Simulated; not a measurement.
**NaTiO2: single-point calculation**

- system: NaTiO2 (R-3m, 4 atoms in the cell)
- method: DFT, LDA, all-electron LAPW, scalar-relativistic, no spin polarisation

The structure derives from a Materials Project entry. It belongs to a series of runs on one base structure; here: no spin polarisation, LAPW. Figures and captions count atoms from 1; the log counts them from 0 in places.

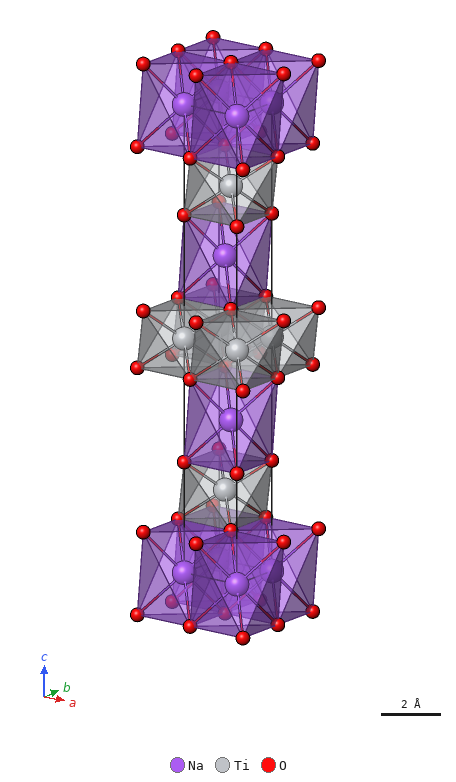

Fig. 1: The structure as given in the input (polyhedral view of the cell 3 times as large as that of the calculation, set on its symmetry axes, seen slightly off an axis; polyhedra are completed across the faces of the cell).

**Key numbers**

```csv
quantity,value
outcome,converged
space group (tolerance 0.01 Å),R-3m (166)
electrons in bands (core shells apart),45
free energy,−31662.1838 eV
Fermi energy,11.456 eV
pressure,−9.63 GPa
electronic character,metal
largest force (length of the vector),0.189 eV/Å
hardware,"2 threads of Arm Neoverse V1, 24 GiB of memory available, shared host"
wall time,37 s (CPU time 73 s)
peak memory,0.78 GiB
```

The cell holds an odd number of electrons but the run has no spin polarisation, so it comes out as a metal.

**Input**
```yaml
crystal:
  lattice:
    - [1.50659145, 0.8698309792, 5.3990454898]
    - [-1.50659145, 0.8698309792, 5.3990454898]
    - [0.0, -1.7396619584, 5.3990454898]
  atoms:
    - { symbol: Na, position: [0.0, 0.0, 0.0] }
    - { symbol: Ti, position: [0.5, 0.5, 0.5] }
    - { symbol: O, position: [0.76380361, 0.76380361, 0.76380361] }
    - { symbol: O, position: [0.23619639, 0.23619639, 0.23619639] }
kpoints:
  mp_grid: { grid: [10, 10, 10] }
scf:
  occupations: { method: fermi_dirac, width: 0.03 }
  lower_state_search: "off"
hamiltonian:
  xc: lda
  pseudopotentials: { kind: all_electron, lapw: { basis_error: 0.001 } }
output:
  forces: true
  stress: true
  eigenvalues: false
  populations: true
  dos: { projected: true, de: 0.1, e_range: [-8, 5] }
```

Command:
```bash
dft run input.yaml --threads 2 --pin off --max-ram 6144MiB --backend cpu --events-out ev --progress --plain --runs-dir out
```

**Log**
```
settings of this run that can trade accuracy for cost: output.eigenvalues: false. Do not mix this run's numbers with those of runs without the same settings; the input reference describes each key
Na: projections on atomic orbitals take those of the free atom 1s2 2s2 2p6 3s1, of charge +0.00 (hamiltonian.pseudopotentials.projection_atoms)
Ti: projections on atomic orbitals take those of the free atom 1s2 2s2 2p6 3s2 3p6 3d2 4s2, of charge +0.00 (hamiltonian.pseudopotentials.projection_atoms)
O: projections on atomic orbitals take those of the free atom 1s2 2s2 2p4, of charge +0.00 (hamiltonian.pseudopotentials.projection_atoms)
LAPW: plane waves up to 9.798 Å⁻¹, error target 1.0e-3 eV per atom; small_component_spin mean_spin; O in spheres of 0.958 Å, 8 of its electrons in bands, Dirac shells []; Na in spheres of 1.114 Å, 9 of its electrons in bands, Dirac shells []; Ti in spheres of 1.114 Å, 20 of its electrons in bands, Dirac shells [] (how accurate: hamiltonian.pseudopotentials.lapw.basis_error, Limitations)
Engine: dft, aarch64-unknown-linux-gnu
Pseudopotentials: kind: all_electron
Pseudopotential: Na, LAPW, valence charge 9, lapw/all_electron/scalar/gaussian/Na, Koelling and Harmon's equation, gaussian nucleus
Pseudopotential: Ti, LAPW, valence charge 20, lapw/all_electron/scalar/gaussian/Ti, Koelling and Harmon's equation, gaussian nucleus
Pseudopotential: O, LAPW, valence charge 8, lapw/all_electron/scalar/gaussian/O, Koelling and Harmon's equation, gaussian nucleus
Functional definition: SPW92
  exchange = slater_x
  correlation = pw_c
Crystal: 4 atoms, lattice volume = 42.452 Å³
Basis set: ecut = 365.7530210119707 eV, 677 PW (Γ), FFT grids on a1−a3, a2−a3, a3, exchange–correlation at level 2
Bands: 27, of which v1, the nominal top of the filled ones, is band 23 counted from 1 (22 counted from 0)
Symmetry: 12 space group operations
Space group: R-3m (ITA 166), of the structure as read, at distance tolerance 3.5e-5 Å
k-points: 116 of 1000
Non-local potential: Na, projectors of the file, none
Non-local potential: Ti, projectors of the file, none
Non-local potential: O, projectors of the file, none
Initial density: superposition of atomic densities (chi_scale 0.1, normalization cell, long waves kept (reshape's long-wave potential 0.08 eV rms))
Initial wavefunctions: plane waves of lowest kinetic energy (no species holds an atomic orbital)
Functional: x = slater, c = lda
iter 1 solved again at ethr=1.51e-2 eV; its pass at ethr=1.00e-1 eV (dr2=6.80e0 eV) is discarded
SCF iter   1: F=—  HF=-31665.766148 eV  |F-HF|=—  |Δ(HF+E_count)|=         —  Δρ=1.17e-1  dr2=6.80e0  ethr=1.51e-2  ⟨swp⟩=2.0  Hψ=20047  notcnv=0
preconditioner: auto → Kerker (q_TF=auto, 2.755 Å⁻¹)  [metal: Δε(μ)=0.004 eV  Ē_g=16.050 eV  σ=0.030 eV  W_gap=0.03  n_scr=16 (ndim 8)  ℏωp=27.3 eV  f_vac=0.000  D(μ)=3.28/eV (n_scr^D=36)]
SCF iter   2: F=—  HF=-31663.043667 eV  |F-HF|=—  |Δ(HF+E_count)|=    2.72e0  Δρ=3.63e-2  dr2=1.18e0  ethr=1.51e-2  ⟨swp⟩=3.0  Hψ=9999  notcnv=0
SCF iter   3: F=—  HF=-31662.450242 eV  |F-HF|=—  |Δ(HF+E_count)|=   5.93e-1  Δρ=3.75e-2  dr2=8.64e-1  ethr=2.61e-3  ⟨swp⟩=3.0  Hψ=10499  notcnv=0
SCF iter   4: F=—  HF=-31662.324474 eV  |F-HF|=—  |Δ(HF+E_count)|=         —  Δρ=1.47e-2  dr2=3.09e-1  ethr=1.92e-3  ⟨swp⟩=2.7  Hψ=9555  notcnv=0
the basis was enlarged: its passes take 134.8 KiB over the memory plan, 2 of 2 planned eigensolver slots
SCF iter   5: F=—  HF=-31662.258567 eV  |F-HF|=—  |Δ(HF+E_count)|=   6.59e-2  Δρ=1.60e-2  dr2=2.25e-1  ethr=6.88e-4  ⟨swp⟩=2.0  Hψ=9907  notcnv=0
iter 6 solved again at ethr=4.36e-5 eV; its pass at ethr=5.00e-4 eV (dr2=1.96e-2 eV) is discarded
SCF iter   6: F=—  HF=-31662.190920 eV  |F-HF|=—  |Δ(HF+E_count)|=   6.76e-2  Δρ=2.97e-3  dr2=1.95e-2  ethr=4.36e-5  ⟨swp⟩=2.0  Hψ=16125  notcnv=0
SCF iter   7: F=—  HF=-31662.186383 eV  |F-HF|=—  |Δ(HF+E_count)|=   4.54e-3  Δρ=3.01e-3  dr2=9.20e-3  ethr=4.33e-5  ⟨swp⟩=2.1  Hψ=9943  notcnv=0
SCF iter   8: F=—  HF=-31662.184658 eV  |F-HF|=—  |Δ(HF+E_count)|=   1.72e-3  Δρ=1.74e-3  dr2=2.37e-3  ethr=2.04e-5  ⟨swp⟩=2.0  Hψ=9537  notcnv=0
SCF iter   9: F=—  HF=-31662.184050 eV  |F-HF|=—  |Δ(HF+E_count)|=   6.08e-4  Δρ=9.34e-4  dr2=6.52e-4  ethr=5.26e-6  ⟨swp⟩=2.0  Hψ=9622  notcnv=0
SCF iter  10: F=—  HF=-31662.183814 eV  |F-HF|=—  |Δ(HF+E_count)|=   2.37e-4  Δρ=9.27e-5  dr2=6.08e-6  ethr=1.45e-6  ⟨swp⟩=2.6  Hψ=9700  notcnv=0
SCF iter  11: F=—  HF=-31662.183813 eV  |F-HF|=—  |Δ(HF+E_count)|=   1.40e-6  Δρ=2.15e-5  dr2=2.37e-7  ethr=1.35e-8  ⟨swp⟩=2.4  Hψ=9672  notcnv=0
SCF iter  12: F=-31662.183812 eV  HF=-31662.183812 eV  |F-HF|=2.76e-8  |Δ(HF+E_count)|=   5.88e-8  Δρ=6.29e-6  dr2=2.01e-8  ethr=5.27e-10  ⟨swp⟩=2.8  Hψ=9904  notcnv=0
SCF 1 converged in 12 iterations: F = -31662.183812 eV  dr2 = 2.01e-8
```

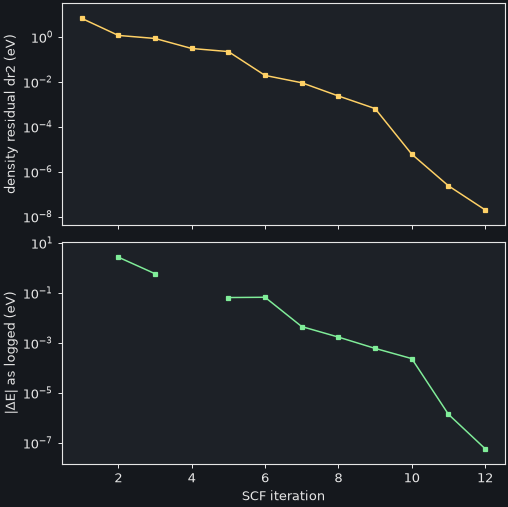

Fig. 2: Convergence of the self-consistent field: density residual dr2 and size of the energy change against the SCF iteration. The residual falls at every step.

```
SCF converged after 12 iterations
Free energy (F): -31662.183812 eV
Harris-Foulkes:  -31662.183812 eV  (|F-HF|=2.76e-8)
Internal energy: -31662.176813 eV  (E = F + TS)
E sigma→0 (E₀):  -31662.180313 eV
Entropy (-TS):   -0.006999 eV (-1.750 meV/atom)
Fermi energy:    11.456296 eV
--- Per-component energies (eV) ---
  E_band       = -5913.239793
  E_kinetic    = 31848.285387
  E_xc         = -1910.558963
  E_electrostatic = -61599.903237  (all electrons and nuclei)
  E_smearing   = -0.006999  (= −TS)
  E_closure    = 0.000000  (closes the sum)
  E_atoms      = -31631.358110  (free atoms, spherical and without spin; not in F)
  Σ components = -31662.183812   (vs F -31662.183812, Δ=0.00e0)
  Basis errors (estimates in eV, not in F): energy 3.0e-4 per atom: plane waves 2.5e-4 (1.4e-4 summed), levels above the bands 1.3e-45, relativity 7.2e-9, radial functions 4.8e-5, core shells 4.3e-11; eigenvalues (radial functions only) 3.6e-6; not estimated: angular momenta, meshes, grids; target (lapw.basis_error) 1.0e-3; muffin-tin radii O 0.958 Å, Na 1.114 Å, Ti 1.114 Å
--- Forces (eV/Å), atoms counted from 1 ---
  atom   1  Na     0.00000000     0.00000000     0.00000000
  atom   2  Ti     0.00000000     0.00000000    -0.00000000
  atom   3  O      0.00000000    -0.00000000     0.18891062
  atom   4  O     -0.00000000     0.00000000    -0.18891062
  max |Σ_I F_I| component: 3.80e-30 eV/Å
--- Stress (GPa, compression-positive) ---
      -11.931997       0.000000      -0.000000
        0.000000     -11.931997       0.000000
       -0.000000       0.000000      -5.027993
  P = ⅓ Tr σ = -9.6307 GPa (-96.307 kbar)
--- Band table (eV; the first three rows and the last of 116) ---
  k-point 0: bands = ["-519.5593", "-491.9000", "-491.9000", "-428.0146", "-428.0146", "-427.9699", "-46.2894", "-40.3797", "-22.8671", "-22.6921", "-22.6921", "-12.9723", "-12.8081", "-12.8081", "-8.7624", "-7.4177", "3.7426", "5.5546", "5.5546", "7.2780", "7.7338", "7.7338", "11.5985", "11.5985", "12.2237", "13.3863", "14.4479"]
  k-point 1: bands = ["-519.5593", "-491.9000", "-491.9000", "-428.0146", "-428.0146", "-427.9699", "-46.2832", "-40.3773", "-22.8548", "-22.7433", "-22.7022", "-12.9631", "-12.8366", "-12.8132", "-8.6468", "-7.4552", "3.9115", "5.3608", "5.6100", "7.2305", "7.3985", "7.5827", "11.5825", "11.7713", "12.2630", "13.7372", "14.3300"]
  k-point 2: bands = ["-519.5593", "-491.9000", "-491.9000", "-428.0146", "-428.0146", "-427.9699", "-46.2667", "-40.3710", "-22.8769", "-22.8205", "-22.7283", "-12.9392", "-12.9082", "-12.8264", "-8.3524", "-7.5417", "4.3320", "5.0721", "5.7346", "6.1699", "7.2674", "7.4573", "11.4496", "12.1517", "12.4316", "13.7631", "14.4960"]
  k-point 115: bands = ["-519.5593", "-491.9000", "-491.9000", "-428.0146", "-428.0146", "-427.9699", "-46.2894", "-40.3798", "-22.8661", "-22.6921", "-22.6921", "-12.9982", "-12.8081", "-12.8081", "-8.5182", "-7.6725", "4.5449", "5.5933", "5.5933", "5.9902", "7.6616", "7.6616", "11.6119", "11.6119", "12.2910", "14.4958", "14.4958"]
--- Löwdin populations: 4 sites ---
  site symbol       q [e]
     0     Na     10.2740
     1     Ti     20.9354
     2      O      8.8312
     3      O      8.8312
  spilling = 0.002616 (of n_electrons = 49.000000)
settings of this run that can trade accuracy for cost: output.eigenvalues: false. Do not mix this run's numbers with those of runs without the same settings; the input reference describes each key
```

**File populations.tsv**
```
# site	symbol	l	j	q
# orbitals = lowdin
# n_electrons = 49.000000
# spilling = 0.002616
# projection_atom_Na: 1s2 2s2 2p6 3s1
# projection_atom_Ti: 1s2 2s2 2p6 3s2 3p6 3d2 4s2
# projection_atom_O: 1s2 2s2 2p4
0	Na	0_1S	-	1.999753
0	Na	0_2S	-	1.976960
0	Na	0_3S	-	0.303580
0	Na	1_2P	-	5.993725
1	Ti	0_1S	-	1.999971
1	Ti	0_2S	-	1.998442
1	Ti	0_3S	-	1.960294
1	Ti	0_4S	-	0.418298
1	Ti	1_2P	-	5.999960
1	Ti	1_3P	-	5.992431
1	Ti	2_3D	-	2.566019
2	O	0_1S	-	1.998429
2	O	0_2S	-	1.767595
2	O	1_2P	-	5.065158
3	O	0_1S	-	1.998429
3	O	0_2S	-	1.767595
3	O	1_2P	-	5.065158
```

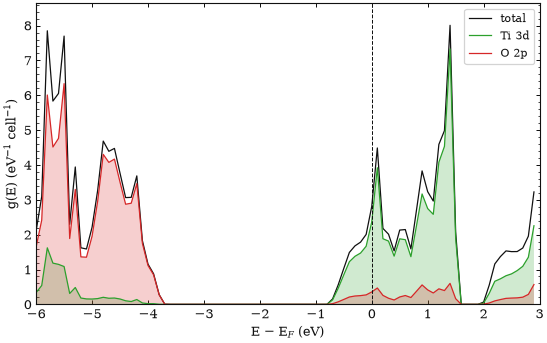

Fig. 3: Density of states (projected on atomic shells), with energies from the Fermi level. There are states at the Fermi level: a metal at this level of theory.

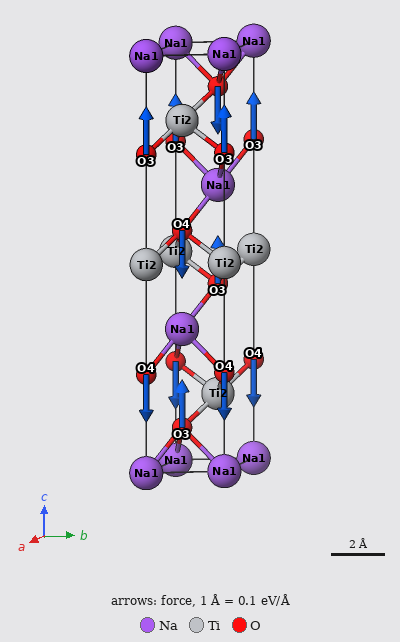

Fig. 4: Forces on the atoms as blue arrows (ball-and-stick view of the cell 3 times as large as that of the calculation, set on its symmetry axes, seen slightly off an axis; atoms are numbered from 1 in the order of the input). The largest act on O3, O4 (0.19 eV/Å). The geometry is not a stationary point of this energy.
